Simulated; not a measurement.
# Na_Al in AlN (F-43m), charge +1, part 2 of 2

Wanted: the geometry of Na_Al at charge +1 in AlN (F-43m), and the states that it brings. We take a cell of 54 host atoms with 1 Al taken out and 1 Na put in.

Plane-wave PAW DFT, r2SCAN; relaxation and single points of a defect supercell at fixed charge in a uniform background.

So far: The starting structure; Relaxation, r2SCAN.

## 2. Relaxation, r2SCAN (continued)

Level of this step: plane-wave PAW DFT, r2SCAN; relaxation of all atoms of a defect supercell at fixed charge in a uniform background; PAW set soft_1.

The steps of the relaxation:

```tsv
step	energy less that of the first step (eV)	largest force component (eV/Å)
1	0.0000	3.6489
2	-2.9659	1.9856
3	-4.3939	0.1684
4	-4.4087	0.2001
5	-4.4162	0.0114
6	-4.4162	0.0113
```

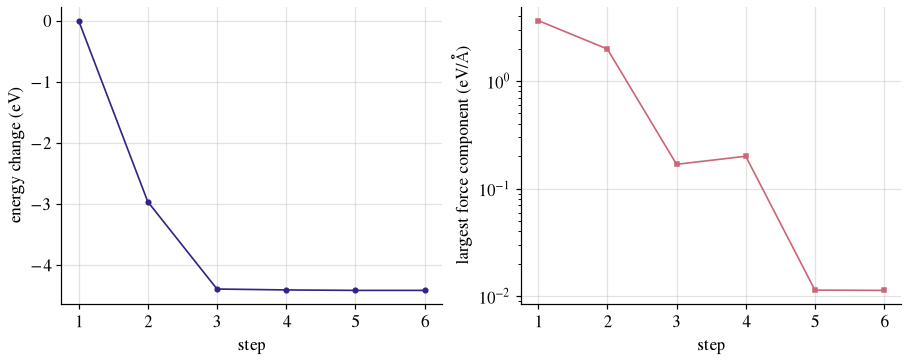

Energy and largest force along the relaxation.

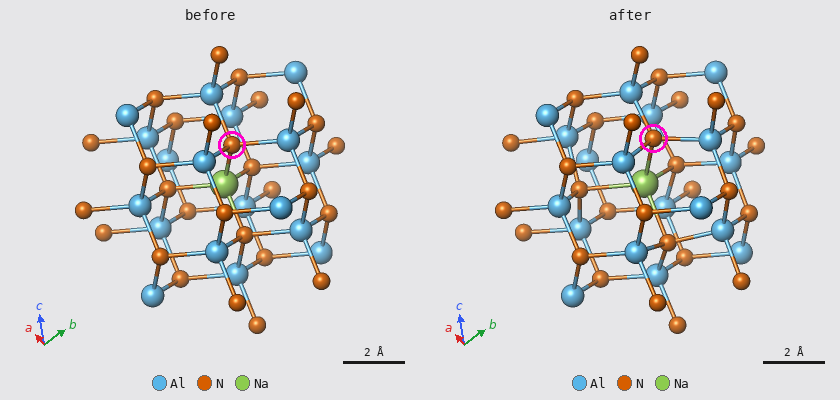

Before and after: the atoms that start within 5 Å of the centre. N36, which moves most, is ringed if it is among them.

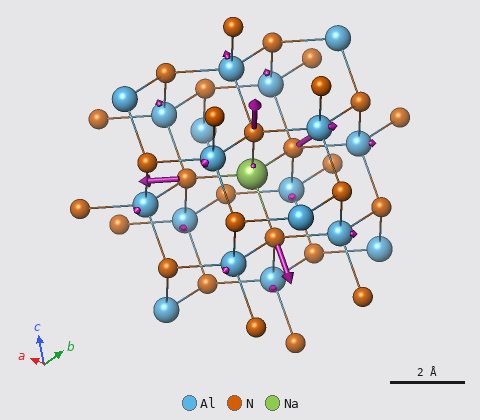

Displacements in the relaxation from the typed sites near the centre, exaggerated, the mean shift taken out; the longest in the cell stands for 0.32 Å.

The atoms that moved most (Å, from the sites as typed, ahead of the random displacement, the mean shift of all atoms taken out):

```tsv
atom	dx	dy	dz	length
N36	0.183	0.184	0.183	0.318
N18	0.166	-0.165	-0.166	0.287
N34	-0.166	-0.165	0.166	0.287
N30	-0.165	0.166	-0.165	0.286
Al53	-0.032	0.037	0.038	0.062
Al31	0.037	0.037	-0.032	0.062
Al23	0.038	-0.032	0.038	0.062
Al33	-0.032	-0.032	-0.025	0.052
```

The largest force component ends at 0.0113 eV/Å, within the tolerance of 0.02 eV/Å. The energy fell by 4.42 eV, counted from the randomly displaced start.

Neighbours of Na35 at the end:

```tsv
atom	distance (Å)
N18	2.185
N34	2.186
N30	2.186
N36	2.189
Al23	3.125
Al31	3.126
Al53	3.127
Al5	3.131
Al21	3.132
Al13	3.132
Al25	3.133
Al51	3.134
Al47	3.134
Al17	3.151
Al29	3.152
Al33	3.152
```

## 3. Levels and charges at this geometry

The relaxed structure is kept and the sampling changed to a 2×2×2 shifted mesh. This run also reports how far each state near the gap is spread, and the spin density at the nuclei.

The sampling is now a 2×2×2 shifted mesh.

Input file qp1_M3.point/input.yaml:

```yaml
crystal:
  checkpoint: "../qp1_M3.relax.run"
  host: checkpoint
total_charge: 1
basis:
  ecutwfc: 500
  xc_grid: 2
hamiltonian:
  xc: r2scan
  pseudopotentials: { kind: paw, paw: { folder: soft_1 } }
kpoints:
  mp_grid: { grid: [2, 2, 2], shift: [0.5, 0.5, 0.5] }
magnetization:
  spin_polarized: true
  initial_magnetization: 3
  spin_locking: { lock_magnetization: hard }
scf:
  occupations: { method: fermi_dirac, width: 0.01 }
  max_iter: 60
output:
  forces: true
  eigenvalues: true
  charged_corrections:
    epsilon: 4.64
    static_epsilon: 8.51
    defect_position: [0.333333, 0.666667, 0.666667]
  eigenstates: { localisation: true }
  populations: true
  efg: {}
checkpoint:
  read: "../qp1_M3.relax.run"
  write: "../qp1_M3.point.run"
  compress: false
  write_wavefunctions: false
  write_every: 100000
```

On the command line:

```
$ dft run input.yaml --threads 4 --pin off --max-ram 7536MiB --backend cpu --events-out ev --progress --plain --runs-dir out
```

Numbers of over 12 decimals in the logs are rounded to 6 here.

The program printed:

```text
[...]
crystal.checkpoint: the structure is that of <dir>, a `relax` run, at its step 6: its result, under r2scan at a charge of 1 e; 54 atoms read, 0 with a starting moment; crystal.structure_sha256 for this input is
[...]
Crystal: 54 atoms, lattice volume = 563.102 Å³
Basis set: ecut = 500 eV, 14331 PW (Γ), exchange–correlation on 144×144×144 points (8 copies of the dense FFT grid, shifted against one another)
Bands: 166, of which v1, the nominal top of the filled ones, is band 111 counted from 1 (110 counted from 0)
Symmetry: 1 space group operations
[...]
k-points: 4 of 8 (time reversal used)
[...]
Stability of the state it starts from, as read at its close in the collinear treatment: not read, because the mixer in use, unlike msr1, does not test its closes by its own steps (another_mixer); its run was given moments
Starting moments: Σ|m| = 3 μB on 54 of 54 sites; this step starts from the density that it was given
[...]
SCF iter  11: F=-26016.020044 eV  HF=-26016.020044 eV  |F-HF|=2.00e-8  |Δ(HF+E_count)|=   5.46e-8  Δρ=1.97e-6 (↑1.52e-6 ↓1.97e-6)  dr2=4.43e-8  dr2_τ=6.21e-10  dr2_m=2.47e-9  M=3.000 μB ∫|m|=3.322 μB  ethr=4.52e-11  ⟨swp⟩=12.1  Hψ=6394  notcnv=0
SCF 1 converged in 11 iterations: F = -26016.020044 eV  dr2 = 4.43e-8
[...]
this state was not tested for a lower state beside it, because the mixer in use, unlike msr1, does not test its closes by its own steps (another_mixer; see scf.mixing.algorithm and scf.lower_state_search)
SCF converged after 11 iterations
Magnetization: 3.0000 μB (112.0000 up, 109.0000 down)
Absolute magnetization: 3.3272 μB (∫|ρ↑−ρ↓|, with the PAW one-centre terms)
[...]
Per-site moments (μB) at R_I (Å): [(-6.629817423884141e-6, 0.779182), (0.000363818, 0.777728), (-1.4849598015509055e-5, 0.779341), [... 51 left out ...]
Free energy (F): -26016.020044 eV
[...]
Internal energy: -26016.020044 eV  (E = F + TS)
E sigma→0 (E₀):  -26016.020044 eV
Fermi energy:    7.088006 (↑ 8.820662, ↓ 7.088006) eV
[...]
--- Forces (eV/Å), atoms counted from 1 ---
  atom   1  Al     0.01680070     0.03426905     0.03666308
  atom   2  N     -0.03985151    -0.03486296    -0.03490342
  [... 10 atoms left out ...]
  atom  13  Al     0.10874191     0.00097937     0.00357420
  [... 3 atoms left out ...]
  atom  17  Al    -0.00954632     0.02602950     0.01953272
  atom  18  N     -0.03829275    -0.00896606    -0.00611611
  [... 6 atoms left out ...]
  atom  25  Al    -0.00614485     0.11080566     0.00850991
  [... 3 atoms left out ...]
  atom  29  Al     0.02383347    -0.00478843     0.02293031
  atom  30  N     -0.00831591    -0.04308051    -0.00918001
  [... 3 atoms left out ...]
  atom  34  N     -0.00493453    -0.00914582    -0.03922893
  atom  35  Na    -0.00956515    -0.00181881    -0.00401260
  atom  36  N     -0.10955877    -0.11760198    -0.11090582
  [... 10 atoms left out ...]
  atom  47  Al     0.00743776     0.11307350    -0.00770959
  [... 7 atoms left out ...]
  max |Σ_I F_I| component: 1.97e-2 eV/Å
--- PAW observables at the nuclei: V_zz in 10²¹ V/m², potentials from the cell's mean, atoms counted from 1 ---
  [... 24 lines on atoms farther from the defect left out ...]
  atom  13  Al V_zz =    +0.909168   η = 0.9133   by run symmetry: allowed
            electrostatic potential = -1230.920442 V   contact ρ = 10108.260934 e/Å³   contact ρ_s (e/Å³): all electrons -0.144145, valence -0.140712
  [... 6 lines on atoms farther from the defect left out ...]
  atom  17  Al V_zz =    +0.955750   η = 0.7810   by run symmetry: allowed
[...]
atom  18  N  V_zz =    +7.085952   η = 0.0004   by run symmetry: allowed
[...]
atom  25  Al V_zz =    +0.913197   η = 0.8955   by run symmetry: allowed
[...]
atom  29  Al V_zz =    +0.956851   η = 0.7711   by run symmetry: allowed
[...]
atom  30  N  V_zz =    +7.094778   η = 0.0002   by run symmetry: allowed
[...]
atom  34  N  V_zz =    +7.098410   η = 0.0002   by run symmetry: allowed
[...]
atom  35  Na V_zz =    -0.010504   η = 0.6424   by run symmetry: allowed
[...]
atom  36  N  V_zz =    +7.060334   η = 0.0000   by run symmetry: allowed
[...]
atom  47  Al V_zz =    +0.915555   η = 0.8936   by run symmetry: allowed
[...]
--- Charged-cell corrections in eV (Makov–Payne, q = +1.000 e, ε = 4.640 of the electrons, 8.510 with the ions) ---
[...]
E_corr1          = +0.542727  (monopole, q²α_M/2εL)
  F Makov-Payne    = n/a  (the rows are of the electrons' constant alone; dft place-levels tells what screens the charge)
[...]
--- Band table (eV; the first three rows and the last of 8) ---
[...]
[... further k-points left out ...]
--- Löwdin populations: 54 sites ---
  site symbol       q [e]    m [muB]
     0     Al      1.8716    -0.0000
     1      N      6.0385     0.0006
  [... 10 atoms left out ...]
    12     Al      1.8894    -0.0201
  [... 3 atoms left out ...]
    16     Al      1.8891    -0.0205
    17      N      5.8682     0.6494
  [... 6 atoms left out ...]
    24     Al      1.8894    -0.0201
  [... 3 atoms left out ...]
    28     Al      1.8891    -0.0205
    29      N      5.8678     0.6499
  [... 3 atoms left out ...]
    33      N      5.8677     0.6502
    34     Na      8.1886     0.0038
    35      N      5.8627     0.6592
  [... 10 atoms left out ...]
    46     Al      1.8894    -0.0201
  [... 7 atoms left out ...]
  spilling = 0.007542 (of n_electrons = 221.000000)
```

Run time: 3.1 min. Hardware: 4 threads of Arm Neoverse N1, shared host; peak memory 3 GiB; 12 min of CPU time.

Under r2SCAN at a 2×2×2 shifted mesh the largest force component on this structure is 0.16 eV/Å, so it isn't at rest in these settings.

States next to the filling edge at the first k-point, on the run's own zero (eigenstates.tsv). The participation number counts the atoms that a state is spread over, of 54; bands count from 0.

```tsv
spin	band	energy (eV)	occupation	participation	largest share on	share
down	103	6.274	1.00	11.1	N18	0.15
down	104	6.306	1.00	22.3	N20	0.09
down	105	6.352	1.00	26.9	N24	0.07
down	106	6.352	1.00	26.8	N54	0.08
down	107	6.511	1.00	29.6	N38	0.05
down	108	6.512	1.00	29.6	N38	0.05
down	109	7.871	0.00	3.4	N36	0.53
down	110	8.046	0.00	4.4	N18	0.37
down	111	8.047	0.00	4.3	N34	0.43
down	112	11.800	0.00	49.3	Al9	0.03
down	113	11.911	0.00	47.4	Al9	0.04
up	106	6.223	1.00	25.5	N12	0.09
up	107	6.223	1.00	25.4	N28	0.10
up	108	6.322	1.00	21.0	N30	0.10
up	109	6.322	1.00	20.9	N18	0.12
up	110	6.513	1.00	31.1	N44	0.06
up	111	6.513	1.00	31.1	N2	0.06
up	112	11.743	0.00	49.8	Al9	0.03
up	113	11.898	0.00	47.4	Al9	0.04
up	114	11.898	0.00	47.4	Al9	0.04
up	115	11.945	0.00	53.3	Na35	0.02
up	116	12.576	0.00	47.0	Al15	0.03
```

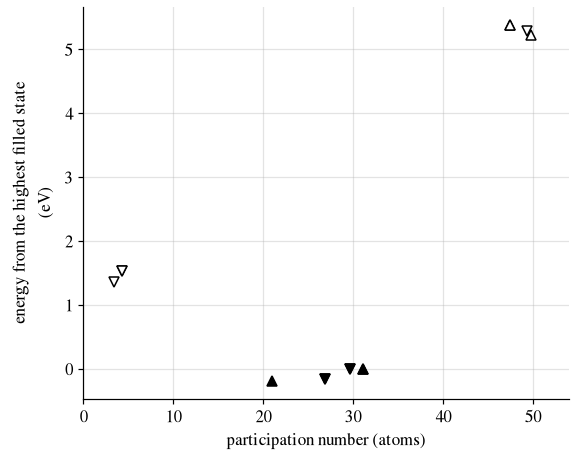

States next to the filling edge at the first k-point: energy against spread. Filled marks are occupied, open marks empty; triangles up and down are the spins.

Under r2SCAN at the first k-point of a 2×2×2 shifted mesh, the highest filled state is spin up, spread over 31 of 54 atoms, and the lowest empty one, 1.36 eV above it, is spin down, spread over 3 of 54 atoms.

Valence electrons by atom (Löwdin), nearest atoms first, with the excess over far atoms of the same element, which can also hold differences between inequivalent host sites (the log counts sites from 0):

```tsv
atom	distance from the centre (Å)	electrons	excess
Na35	0.02	8.189	-
N30	2.17	5.868	-0.163
N18	2.18	5.868	-0.162
N34	2.18	5.868	-0.163
N36	2.21	5.863	-0.168
Al25	3.13	1.889	0.019
Al47	3.13	1.889	0.019
Al29	3.13	1.889	0.018
```

The largest moments in the atoms' spheres: N36 0.45, N34 0.44, N30 0.44, N18 0.44, N54 0.08, N32 0.08 μB.

Contact couplings A = (2/3) μ0 ge μB gN μN ρs / (2S h), for each element's most abundant magnetic isotope:

```tsv
atom	isotope	distance from the centre (Å)	contact spin density (e/Å³)	A (MHz)
Na35	23Na	0.02	0.369	21.5
N36	14N	2.21	0.623	9.9
N30	14N	2.17	0.582	9.3
N34	14N	2.18	0.582	9.3
N18	14N	2.18	0.581	9.3
Al53	27Al	3.14	-0.145	-8.4
Al31	27Al	3.14	-0.145	-8.4
Al23	27Al	3.15	-0.145	-8.4
Al33	27Al	3.14	-0.145	-8.3
Al17	27Al	3.13	-0.145	-8.3
```

From the caveats of place-levels on the r2SCAN run of this state at a 2×2×2 shifted mesh, each cut to its opening words:

- charge +1 (3 μB): its alignment with the host at atomic sites is doubtful: the mean over the far sites moves by -0.0646 eV from their farther parts to their nearer, more than [...]
- charge +1 (3 μB): flagged: stability check not made

## 4. What came out

| Item | Value |
| --- | --- |
| charge | +1 |
| total moment | 3.00 μB, locked in the input |
| energy gained in the first finished relaxation of this state as set up | 4.42 eV, from the randomly displaced start |
| largest displacement from the ideal sites | 0.32 Å |
| neighbours of Na35 | N 2.19, N 2.19, N 2.19, N 2.19, Al 3.13, Al 3.13, Al 3.13, Al 3.13, Al 3.13, Al 3.13, Al 3.13, Al 3.13, Al 3.13, Al 3.15 Å |
| correction by place-levels, image charge and alignment (r2SCAN) | 0.16 eV |
| move of Na35 off its site | 0.02 Å |
| highest filled state at the first k-point | spin up, spread over 31 of 54 atoms |
| lowest empty state at the first k-point | 1.36 eV above it, spin down, spread over 3 of 54 atoms |
| largest moment in an atom's sphere | 0.45 μB on N36; 3 others come within a tenth of that |

In words: At charge +1 the cell relaxes by 4.42 eV from its start (a figure that depends in part on that start) in its first finished relaxation; after the last one (r2SCAN) atoms stand up to 0.32 Å from the ideal sites; at the first k-point the highest filled state is spread over 31 of 54 atoms and the lowest empty one lies 1.36 eV above it. place-levels (r2SCAN) holds charge +1 at 3 μB (lowest) and 1 μB (0.15 eV over the lowest), and puts (+1/0) at 0.64 eV above the valence top, with a gap of 3.92 eV. The energy fell by 4.416 eV from the randomly displaced start; against the sites as typed, N36 ends farthest off, by 0.32 Å, once the mean shift is taken out. Against a neutral run at the same places, place-levels reads the difference in charge as narrow (0.93 Å where it is widest against the cell, wide from 1.31 Å); the carrier so read can be that of either run. What this leaves open: r2SCAN makes the gap too small and tends to spread out bound carriers; force components of up to 0.16 eV/Å remain in a run at the final settings.

[Logs are printed without paths, hosts, clocks, repeated set-up lines and the standing remarks that a program may print on its own settings, such as how far it seeks lower states.]

[Hosts, paths, dates, database ids (printed as entryN), source tags and the programs' standing remarks are cut or masked in the printed files.]

[A defect's name tells the site on which it was built; relaxed atoms can leave that site.]

[For some hosts the program warned that the k-mesh of the response run may be too coarse for force constants and the static dielectric constant; such warnings are not shown here.]
